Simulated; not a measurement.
# Al2Se3 (Cc): H_i (bond centre, by Se), q = 0

How does the lattice of Al2Se3 (Cc) respond to H_i (bond centre, by Se) at charge 0, and which states lie at the filling edge? The model is a cell of 40 host atoms with 1 H put in.

Program: an electronic-structure code. Level of theory: plane-wave PAW DFT, PBEsol; relaxation and single points of a defect supercell. Results are calculated unless marked as measured.

## 1. Set-up

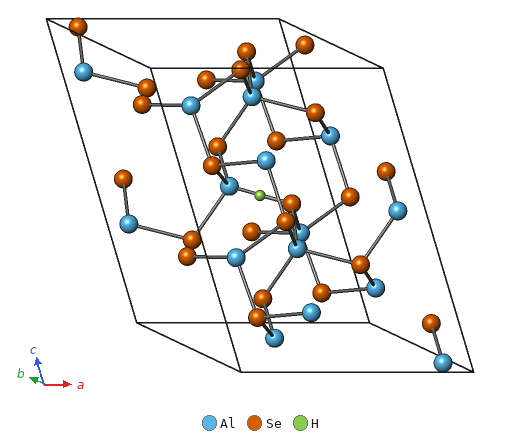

The cell as given, slightly off an axis (aluminium blue, selenium orange, hydrogen green).

The cell holds 41 atoms: 16 Al, 24 Se and 1 H. Cell: a = 9.927 Å, b = 10.085 Å, c = 13.456 Å, α = 47.3°, β = 89.6°, γ = 84.5°. It derives from Al2Se3 (space group Cc). Nearest the centre at fractional (0.111, 0.829, 0.402): H41 at 0.00 Å, Al9 at 1.20 Å, Se33 at 1.23 Å, Al13 at 2.94 Å, Se40 at 3.02 Å, Se18 at 3.03 Å, Al1 at 3.04 Å, Se27 at 3.04 Å.

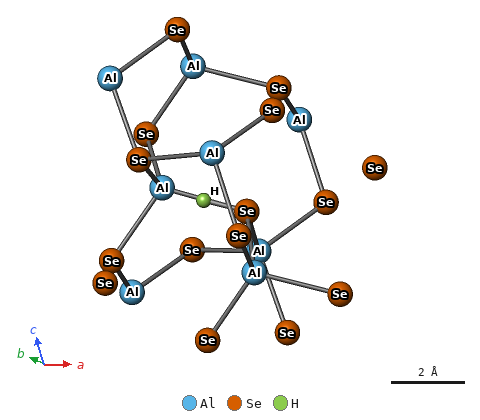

The atoms within 5 Å of the centre. Bonds to atoms that aren't drawn are left out.

Known beforehand: the electronic dielectric constant, principal values (6.18, 6.31, 6.52), and the static one, principal values (8.19, 8.81, 12.78), computed on the host (DFPT, PBEsol).

The cell's shortest repeat is 9.9 Å.

Spin is on, and the cell's moment is fixed at 1 μB.

## 2. Relaxation, PBEsol

The atoms start from small random displacements. Forces are taken at one point at (¼, ¼, ¼). The electron count is odd, so at least one spin is unpaired; this run locks the moment at 1 μB.

File q0_M1.relax/input.yaml:

```yaml
crystal:
  lattice:
    - [-3.76985379, 6.70194913, 6.27891966]
    - [7.89843507, 0.0, 6.27018647]
    - [11.66828885, 6.70194913, -0.00873319]
  atoms:
    - { symbol: Al, position: [0.15875802, 0.71339016, 0.24542639] }
    - { symbol: Al, position: [0.15875802, 0.71339016, 0.74542639] }
    - { symbol: Al, position: [0.65875802, 0.21339016, 0.24542639] }
    - { symbol: Al, position: [0.65875802, 0.21339016, 0.74542639] }
    - { symbol: Al, position: [0.00457361, 0.36757457, 0.09124198] }
    - { symbol: Al, position: [0.00457361, 0.36757457, 0.59124198] }
    - { symbol: Al, position: [0.50457361, 0.86757457, 0.09124198] }
    - { symbol: Al, position: [0.50457361, 0.86757457, 0.59124198] }
    - { symbol: Al, position: [0.00906318, 0.8754258, 0.42466552] }
    - { symbol: Al, position: [0.00906318, 0.8754258, 0.92466552] }
    - { symbol: Al, position: [0.50906318, 0.3754258, 0.42466552] }
    - { symbol: Al, position: [0.50906318, 0.3754258, 0.92466552] }
    - { symbol: Al, position: [0.32533448, 0.0591545, 0.24093682] }
    - { symbol: Al, position: [0.32533448, 0.0591545, 0.74093682] }
    - { symbol: Al, position: [0.82533448, 0.5591545, 0.24093682] }
    - { symbol: Al, position: [0.82533448, 0.5591545, 0.74093682] }
    - { symbol: Se, position: [0.04462895, 0.96779484, 0.03949166] }
    - { symbol: Se, position: [0.04462895, 0.96779484, 0.53949166] }
    - { symbol: Se, position: [0.54462895, 0.46779484, 0.03949166] }
    - { symbol: Se, position: [0.54462895, 0.46779484, 0.53949166] }
    - { symbol: Se, position: [0.21050834, 0.30191545, 0.20537105] }
    - { symbol: Se, position: [0.21050834, 0.30191545, 0.70537105] }
    - { symbol: Se, position: [0.71050834, 0.80191545, 0.20537105] }
    - { symbol: Se, position: [0.71050834, 0.80191545, 0.70537105] }
    - { symbol: Se, position: [0.37179351, 0.61335278, 0.20921162] }
    - { symbol: Se, position: [0.37179351, 0.61335278, 0.70921162] }
    - { symbol: Se, position: [0.87179351, 0.11335278, 0.20921162] }
    - { symbol: Se, position: [0.87179351, 0.11335278, 0.70921162] }
    - { symbol: Se, position: [0.04078838, 0.44435791, 0.37820649] }
    - { symbol: Se, position: [0.04078838, 0.44435791, 0.87820649] }
    - { symbol: Se, position: [0.54078838, 0.94435791, 0.37820649] }
    - { symbol: Se, position: [0.54078838, 0.94435791, 0.87820649] }
    - { symbol: Se, position: [0.21747768, 0.77831608, 0.38302616] }
    - { symbol: Se, position: [0.21747768, 0.77831608, 0.88302616] }
    - { symbol: Se, position: [0.71747768, 0.27831608, 0.38302616] }
    - { symbol: Se, position: [0.71747768, 0.27831608, 0.88302616] }
    - { symbol: Se, position: [0.36697384, 0.12881992, 0.03252232] }
    - { symbol: Se, position: [0.36697384, 0.12881992, 0.53252232] }
    - { symbol: Se, position: [0.86697384, 0.62881992, 0.03252232] }
    - { symbol: Se, position: [0.86697384, 0.62881992, 0.53252232] }
  supercell: [1, 1, 1]
  defects:
    - { interstitial: { symbol: H, position: [0.110909, 0.829314, 0.40158] } }
basis:
  ecutwfc: 420
  xc_grid: 2
hamiltonian:
  xc: pbesol
kpoints:
  mp_grid: { grid: [1, 1, 1], shift: [0.25, 0.25, 0.25] }
magnetization:
  spin_polarized: true
  initial_magnetization: 1
  spin_locking: { lock_magnetization: hard }
scf:
  occupations: { method: fixed }
  max_iter: 80
output:
  forces: true
  charged_corrections:
    epsilon: [[6.2, 0.0, -0.07], [0.0, 6.31, 0.0], [-0.07, 0.0, 6.5]]
    static_epsilon: [[8.77, 0.0, -1.53], [0.0, 8.81, 0.0], [-1.53, 0.0, 12.2]]
relax:
  f_tol: 0.02
  max_steps: 80
  random_displacement: { seed: 6949 }
checkpoint:
  write: "../q0_M1.relax.run"
  compress: false
  write_wavefunctions: true
  write_every: 100000
```

Launch:

```
dft run input.yaml --threads 4 --pin off --max-ram 6594MiB --backend cpu --events-out ev --progress --plain --runs-dir out
```

Numbers of over 12 decimals in the logs are rounded to 6 here.

The program printed:

```text
[... repeated set-up lines and file paths are left out, and long positions are rounded to six places ...]
Engine: dft, aarch64-unknown-linux-gnu
Pseudopotentials: kind: paw
Pseudopotential: Al, paw, valence charge 3, recommended cutoff 420 eV (normal), Al.paw
Pseudopotential: Se, paw, valence charge 16, recommended cutoff 420 eV (normal), Se.paw
Pseudopotential: H, paw, valence charge 1, recommended cutoff 420 eV (normal), H.paw
Functional definition: PBEsol
  exchange = pbesol_x
  correlation = pbesol_c
Crystal: 41 atoms, lattice volume = 981.585 Å³
Basis set: ecut = 420 eV, 19191 PW (Γ), exchange–correlation on 144×144×180 points (8 copies of the dense FFT grid, shifted against one another)
Bands: 261, of which v1, the nominal top of the filled ones, is band 217 counted from 1 (216 counted from 0)
Symmetry: 1 space group operations
k-points: 1
Non-local potential: Al, projectors of the file, l = 0: 2, l = 1: 2, l = 2: 1
Non-local potential: Se, projectors of the file, l = 0: 2, l = 1: 2, l = 2: 3, l = 3: 1
Non-local potential: H, projectors of the file, l = 0: 2, l = 1: 1
PAW form: soft (Blöchl's): semilocal exchange-correlation on the pseudo side does not see the compensation charge
PAW frozen core: Al, regenerated for the run's functional, and the local potential with it (the file was generated under x = pbe(κ = 0.804, μ = 0.219515), c = pbe(β = 0.066725))
PAW frozen core: Se, regenerated for the run's functional, and the local potential with it (the file was generated under x = pbe(κ = 0.804, μ = 0.219515), c = pbe(β = 0.066725))
PAW one-centre angular grid: Al, 110 points (default); XC on 64 Gauss nodes
PAW one-centre angular grid: Se, 590 points (default); XC on 64 Gauss nodes
PAW one-centre angular grid: H, 110 points (default); XC on 64 Gauss nodes
Initial density: superposition of atomic densities (chi_scale 0.1, normalization cell, long waves kept (reshape's long-wave potential 0.03 eV rms))
Starting moments: Σ|m| = 1 μB on 41 of 41 sites
Initial wavefunctions: pseudopotential atomic-orbital guess
Functional: x = pbesol(κ = 0.804, μ = 0.123457), c = pbesol(β = 0.046)
iter 1 solved again at ethr=3.07e-3 eV; its pass at ethr=3.10e-3 eV (dr2=1.33e1 eV) is discarded
SCF iter   1: F=—  HF=-138615.753872 eV  |F-HF|=—  |Δ(HF+E_count)|=         —  Δρ=1.75e-2 (↑1.74e-2 ↓1.75e-2)  dr2=1.33e1  dr2_m=4.29e-2  M=1.000 μB ∫|m|=1.017 μB  β_m=0.30  ethr=3.07e-3  ⟨swp⟩=1.0  Hψ=2184  notcnv=0  defer=72
preconditioner: auto → Resta (q_TF=auto, 2.380 Å⁻¹)  ε∞=3.9  [insulator: Δε(μ)=0.187 eV  Ē_g=9.554 eV  n_scr=222 (ndim 8)  ℏωp=16.4 eV  f_vac=0.000  ε∞_Penn≈3.9]
spin=Collinear: Resta preconditioning applied to the charge; magnetization (m = ρ↑ − ρ↓) channel mixes plain (no charge-response kernel on spin).
SCF iter   2: F=—  HF=-138613.907166 eV  |F-HF|=—  |Δ(HF+E_count)|=    1.85e0  Δρ=1.28e-2 (↑1.26e-2 ↓1.28e-2)  dr2=6.82e0  dr2_m=2.09e-2  M=1.000 μB ∫|m|=1.019 μB  β_m=0.65  ethr=3.07e-3  ⟨swp⟩=2.0  Hψ=598  notcnv=0  defer=77
SCF iter   3: F=—  HF=-138611.987270 eV  |F-HF|=—  |Δ(HF+E_count)|=    1.92e0  Δρ=1.70e-3 (↑1.70e-3 ↓1.70e-3)  dr2=1.25e-1  dr2_m=3.34e-4  M=1.000 μB ∫|m|=1.061 μB  β_m=0.67  ethr=1.58e-3  ⟨swp⟩=3.0  Hψ=663  notcnv=0  defer=83
SCF iter   4: F=—  HF=-138611.978236 eV  |F-HF|=—  |Δ(HF+E_count)|=   9.03e-3  Δρ=7.29e-4 (↑7.29e-4 ↓7.10e-4)  dr2=1.95e-2  dr2_m=6.85e-5  M=1.000 μB ∫|m|=1.069 μB  β_m=0.73  ethr=2.89e-5  ⟨swp⟩=2.0  Hψ=1017  notcnv=0  defer=85
SCF iter   5: F=—  HF=-138611.985137 eV  |F-HF|=—  |Δ(HF+E_count)|=   6.90e-3  Δρ=1.94e-4 (↑1.94e-4 ↓1.92e-4)  dr2=2.22e-3  dr2_m=2.74e-6  M=1.000 μB ∫|m|=1.072 μB  β_m=0.82  ethr=4.51e-6  ⟨swp⟩=2.0  Hψ=725  notcnv=0  defer=85
SCF iter   6: F=—  HF=-138611.987094 eV  |F-HF|=—  |Δ(HF+E_count)|=   1.96e-3  Δρ=7.84e-5 (↑7.84e-5 ↓7.33e-5)  dr2=3.33e-4  dr2_m=1.17e-6  M=1.000 μB ∫|m|=1.073 μB  β_m=0.88  ethr=5.13e-7  ⟨swp⟩=2.0  Hψ=885  notcnv=0  defer=85
SCF iter   7: F=—  HF=-138611.987368 eV  |F-HF|=—  |Δ(HF+E_count)|=   2.74e-4  Δρ=2.27e-5 (↑2.27e-5 ↓2.10e-5)  dr2=2.95e-5  dr2_m=1.91e-7  M=1.000 μB ∫|m|=1.073 μB  β_m=0.82  ethr=7.69e-8  ⟨swp⟩=2.0  Hψ=881  notcnv=0  defer=85
SCF iter   8: F=-138611.987373 eV  HF=-138611.987372 eV  |F-HF|=5.35e-7  |Δ(HF+E_count)|=   4.40e-6  Δρ=8.05e-6 (↑8.05e-6 ↓7.81e-6)  dr2=3.25e-6  dr2_m=1.35e-8  M=1.000 μB ∫|m|=1.073 μB  ethr=2.31e-9  ⟨swp⟩=4.0  Hψ=1758  notcnv=0
SCF 1 converged in 8 iterations: F = -138611.987373 eV  dr2 = 3.25e-6
  greatest PAW one-centre occupation: 1.000 electrons in one spin orbital (limit 2), on the Se atom at site 32 (counted from 0), in its partial waves of l = 2
relax step   1: F+E_penalty+E_count = -138611.98737266 eV  Δ(F+E_penalty+E_count) = +0.000e0 eV  max|allowed force component| = 2.400e1 eV/Å  Δτ_max = 0.0000 Å  (8 SCF iters, dr2 threshold 1.00e-5 eV, accepted)
[... the SCF cycles and remarks between the steps are left out from here to the last step ...]
relax step   2: F+E_penalty+E_count = -138617.32377980 eV  Δ(F+E_penalty+E_count) = -5.336e0 eV  max|allowed force component| = 8.734e0 eV/Å  Δτ_max = 0.1989 Å  (6 SCF iters, dr2 threshold 1.00e-4 eV, accepted)
relax step   3: F+E_penalty+E_count = -138618.99211890 eV  Δ(F+E_penalty+E_count) = -1.668e0 eV  max|allowed force component| = 3.267e0 eV/Å  Δτ_max = 0.1946 Å  (5 SCF iters, dr2 threshold 1.00e-4 eV, accepted)
relax step   4: F+E_penalty+E_count = -138619.51039204 eV  Δ(F+E_penalty+E_count) = -5.183e-1 eV  max|allowed force component| = 8.994e-1 eV/Å  Δτ_max = 0.1947 Å  (5 SCF iters, dr2 threshold 1.00e-4 eV, accepted)
relax step   5: F+E_penalty+E_count = -138619.54302591 eV  Δ(F+E_penalty+E_count) = -3.263e-2 eV  max|allowed force component| = 3.237e-1 eV/Å  Δτ_max = 0.2000 Å  (5 SCF iters, dr2 threshold 6.13e-5 eV, accepted)
relax step   6: F+E_penalty+E_count = -138619.62972739 eV  Δ(F+E_penalty+E_count) = -8.670e-2 eV  max|allowed force component| = 2.807e-1 eV/Å  Δτ_max = 0.1173 Å  (6 SCF iters, dr2 threshold 7.94e-6 eV, accepted)
relax step   7: F+E_penalty+E_count = -138619.63902297 eV  Δ(F+E_penalty+E_count) = -9.296e-3 eV  max|allowed force component| = 1.982e-1 eV/Å  Δτ_max = 0.0316 Å  (5 SCF iters, dr2 threshold 1.02e-5 eV, accepted)
relax step   8: F+E_penalty+E_count = -138619.63974055 eV  Δ(F+E_penalty+E_count) = -7.176e-4 eV  max|allowed force component| = 1.662e-1 eV/Å  Δτ_max = 0.0496 Å  (4 SCF iters, dr2 threshold 1.96e-5 eV, accepted)
relax step   9: F+E_penalty+E_count = -138619.64327591 eV  Δ(F+E_penalty+E_count) = -3.535e-3 eV  max|allowed force component| = 5.791e-2 eV/Å  Δτ_max = 0.0339 Å  (4 SCF iters, dr2 threshold 1.38e-5 eV, accepted)
relax step  10: F+E_penalty+E_count = -138619.64102407 eV  Δ(F+E_penalty+E_count) = +2.252e-3 eV  max|allowed force component| = 7.966e-2 eV/Å  Δτ_max = 0.0460 Å  (6 SCF iters, dr2 threshold 4.07e-7 eV, rejected (line search))
relax step  11: F+E_penalty+E_count = -138619.64378051 eV  Δ(F+E_penalty+E_count) = -5.046e-4 eV  max|allowed force component| = 2.060e-2 eV/Å  Δτ_max = 0.0230 Å  (7 SCF iters, accepted)
SCF iter   1: F=—  HF=-138619.643688 eV  |F-HF|=—  |Δ(HF+E_count)|=         —  Δρ=1.00e-4 (↑1.00e-4 ↓8.65e-5)  dr2=2.04e-4  dr2_m=1.22e-5  M=1.000 μB ∫|m|=1.080 μB  β_m=0.30  ethr=4.92e-7  ⟨swp⟩=4.5  Hψ=982  notcnv=0  defer=85
SCF iter   2: F=—  HF=-138619.643672 eV  |F-HF|=—  |Δ(HF+E_count)|=   1.56e-5  Δρ=7.37e-5 (↑7.37e-5 ↓6.29e-5)  dr2=1.11e-4  dr2_m=6.38e-6  M=1.000 μB ∫|m|=1.080 μB  β_m=0.65  ethr=4.71e-8  ⟨swp⟩=1.0  Hψ=580  notcnv=0  defer=72
SCF iter   3: F=—  HF=-138619.643657 eV  |F-HF|=—  |Δ(HF+E_count)|=   1.52e-5  Δρ=4.90e-6 (↑4.90e-6 ↓4.64e-6)  dr2=1.17e-6  dr2_m=1.02e-8  M=1.000 μB ∫|m|=1.080 μB  β_m=0.73  ethr=2.56e-8  ⟨swp⟩=2.0  Hψ=632  notcnv=0  defer=72
SCF iter   4: F=—  HF=-138619.643913 eV  |F-HF|=—  |Δ(HF+E_count)|=   2.56e-4  Δρ=1.88e-6 (↑1.88e-6 ↓1.86e-6)  dr2=1.58e-7  dr2_m=1.47e-9  M=1.000 μB ∫|m|=1.080 μB  β_m=0.73  ethr=2.31e-11  ⟨swp⟩=4.5  Hψ=1803  notcnv=0
SCF iter   5: F=-138619.643913 eV  HF=-138619.643913 eV  |F-HF|=8.41e-9  |Δ(HF+E_count)|=   1.45e-8  Δρ=7.20e-7 (↑7.20e-7 ↓6.99e-7)  dr2=2.53e-8  dr2_m=2.45e-10  M=1.000 μB ∫|m|=1.080 μB  ethr=2.31e-11  ⟨swp⟩=4.0  Hψ=1659  notcnv=0
SCF 12 converged in 5 iterations: F = -138619.643913 eV  dr2 = 2.53e-8
relax step  12: F+E_penalty+E_count = -138619.64391269 eV  Δ(F+E_penalty+E_count) = -1.322e-4 eV  max|allowed force component| = 5.611e-3 eV/Å  Δτ_max = 0.0095 Å  (5 SCF iters, accepted)
NSCF: frozen V_eff on 1 k-points
the band table was solved once a step of the walk had ended and its energy, with any forces and stress, was formed, with the checks that follow a solve (2034 applications of the Hamiltonian). They found nothing against the state; [...]
SCF converged after 5 iterations
Magnetization: 1.0000 μB (217.0000 up, 216.0000 down)
Absolute magnetization: 1.0628 μB (∫|ρ↑−ρ↓|, with the PAW one-centre terms)
Spin contamination: 0.0017 ħ² per cell (⟨S²⟩ above its minimum at these occupations)
Per-site moments (μB) at R_I (Å): [(-0.00011706, 0.957068), (0.000801742, 0.955431), (0.0030526, 0.954691), [... 38 left out ...]
Free energy (F): -138619.643913 eV
Harris-Foulkes:  -138619.643913 eV  (|F-HF|=8.41e-9)
Internal energy: -138619.643913 eV  (E = F + TS)
E sigma→0 (E₀):  -138619.643913 eV
Fermi energy:    6.392545 (↑ 6.392545, ↓ 5.840994) eV
--- Per-component energies (eV) ---
  E_band       = -9767.477940
  E_kinetic    = 3238.717617
  E_local      = -64850.576273  (includes V_loc(G=0)·N_el)
  E_nonlocal   = -14068.906711
  E_hartree    = 31782.326680
  E_xc         = -3122.023375
  E_vxc        = -2836.244088  (∫ρ·V_xc dr)
  E_paw        = -52095.356863  (= ΣΔE_a)
  E_vpaw       = 5184.894763  (= ΣTr[D̂ρ^β])
  E_aug_tail   = -0.015445  (compensation charges beyond the density's cutoff)
  E_ewald      = -39528.318578
  E_core_change = 24.509035  (= ΣΔE_core)
  E_smearing   = -0.000000  (= −TS)
  E_closure    = 0.000000  (closes the sum)
  Σ components = -138619.643913   (vs F -138619.643913, Δ=0.00e0)
--- Forces (eV/Å), atoms counted from 1 ---
  atom   1  Al     0.00146126    -0.00061422     0.00198651
  atom   2  Al     0.00046066    -0.00053337    -0.00094744
  [... 3 atoms left out ...]
  atom   6  Al     0.00218877     0.00206275    -0.00316074
  [... 2 atoms left out ...]
  atom   9  Al    -0.00098923     0.00447212    -0.00085154
  [... 3 atoms left out ...]
  atom  13  Al    -0.00037604     0.00072754     0.00129966
  [... 4 atoms left out ...]
  atom  18  Se    -0.00034069    -0.00085739    -0.00174300
  [... 2 atoms left out ...]
  atom  21  Se     0.00055558     0.00066664     0.00194008
  [... 5 atoms left out ...]
  atom  27  Se     0.00100680    -0.00106483    -0.00015788
  [... 5 atoms left out ...]
  atom  33  Se    -0.00020452     0.00561092    -0.00256086
  [... 6 atoms left out ...]
  atom  40  Se     0.00174952     0.00032882     0.00242197
  atom  41  H     -0.00014944    -0.00288758     0.00041499
  max |Σ_I F_I| component: 4.27e-5 eV/Å
--- Band table (eV) ---
  k-point 0 ↑: bands = ["-41.4668", "-41.4536", "-41.4524", "-41.4522", [... 253 left out ...] "11.3673", "11.4391", "11.4867", "11.5431"]
  k-point 0 ↓: bands = ["-41.4535", "-41.4524", "-41.4517", "-41.4502", [... 253 left out ...] "11.3917", "11.4600", "11.5078", "11.5638"]
--- Relaxed structure (12 steps of the walk, 11 accepted, 0 SCFs on fresh bases) ---
  F+E_penalty+E_count = -138619.64391269 eV   max|allowed force component| = 5.611e-3 eV/Å
  atoms:
    - { symbol: Al, position: [0.172648, 0.706378, 0.241615] }
    - { symbol: Al, position: [0.155675, 0.714692, 0.747785] }
    [... 3 atoms left out ...]
    - { symbol: Al, position: [0.005187, 0.374491, 0.590261] }
    [... 2 atoms left out ...]
    - { symbol: Al, position: [-0.023285, 0.894328, 0.434067] }
    [... 3 atoms left out ...]
    - { symbol: Al, position: [0.333918, 0.047622, 0.237607] }
    [... 4 atoms left out ...]
    - { symbol: Se, position: [0.034033, 0.976486, 0.551689] }
    [... 2 atoms left out ...]
    - { symbol: Se, position: [0.206586, 0.270006, 0.221159] }
    [... 5 atoms left out ...]
    - { symbol: Se, position: [0.861121, 0.119756, 0.206442] }
    [... 5 atoms left out ...]
    - { symbol: Se, position: [0.274579, 0.739373, 0.384364] }
    [... 6 atoms left out ...]
    - { symbol: Se, position: [0.858167, 0.627409, 0.537435] }
    - { symbol: H, position: [0.114911, 0.831376, 0.394663] }
```

The job ended after 3.4 min (4 threads of Arm Neoverse V2, shared host; peak memory 2.9 GiB).

Step by step:

```tsv
step	energy less that of the first step (eV)	largest force component (eV/Å)
1	0.0000	23.9997
2	-5.3364	8.7336
3	-7.0047	3.2675
4	-7.5230	0.8994
5	-7.5557	0.3237
6	-7.6424	0.2807
7	-7.6516	0.1982
8	-7.6524	0.1662
9	-7.6559	0.0579
10	-7.6537	0.0797
11	-7.6564	0.0206
12	-7.6565	0.0056
```

Relaxation step 10 was tried and not accepted.

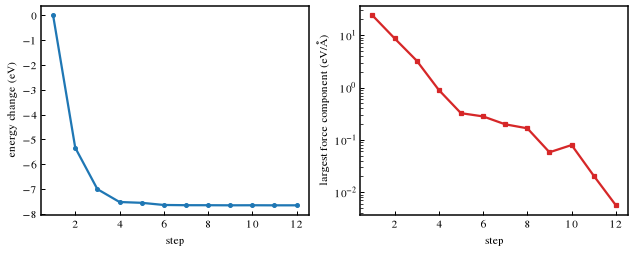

Energy and largest force along the relaxation.

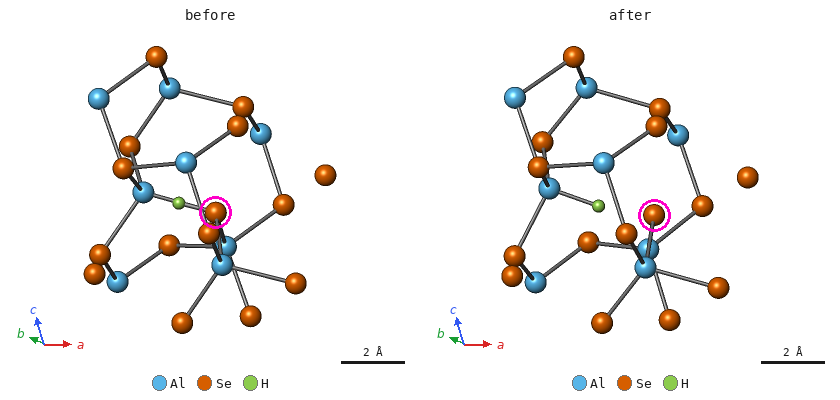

Before and after: the atoms that start within 5 Å of the centre. Se33, which moves most, is ringed if it is among them. Bonds to atoms that aren't drawn are left out.

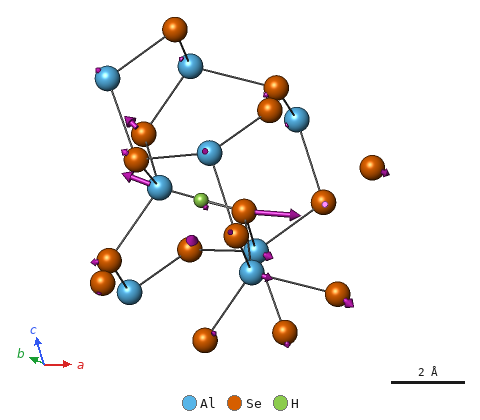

Displacements in the relaxation from the typed sites near the centre, exaggerated, the mean shift taken out; the longest in the cell stands for 0.64 Å. Bonds to atoms that aren't drawn are left out.

The atoms that moved most (Å, from the sites as typed, ahead of the random displacement, the mean shift of all atoms taken out):

```tsv
atom	dx	dy	dz	length
Se33	-0.498	0.393	0.111	0.644
Al9	0.390	-0.152	-0.088	0.428
Se18	0.260	0.012	-0.015	0.261
Se21	-0.044	0.081	-0.228	0.246
Se25	-0.194	0.000	-0.011	0.195
Al1	-0.143	0.069	0.040	0.164
Al13	-0.153	0.037	-0.021	0.159
Se20	-0.088	0.052	0.082	0.131
```

The largest force component ends at 0.0056 eV/Å, within the tolerance of 0.02 eV/Å. The energy fell by 7.66 eV, counted from the randomly displaced start.

Neighbours of H41 at the end:

```tsv
atom	distance (Å)
Al9	1.687
Se33	1.812
Al13	2.923
Al1	3.087
Se27	3.146
Se40	3.161
Se18	3.347
Se21	3.545
```

[end of part 1 of 2]

[Logs are printed without paths, hosts, clocks, repeated set-up lines and the standing remarks that a program may print on its own settings, such as how far it seeks lower states.]

[Hosts, paths, dates, database ids (printed as entryN), source tags and the programs' standing remarks are cut or masked in the printed files.]

[A defect's name tells the site on which it was built; relaxed atoms can leave that site.]

[For some hosts the program warned that the k-mesh of the response run may be too coarse for force constants and the static dielectric constant; such warnings are not shown here.]
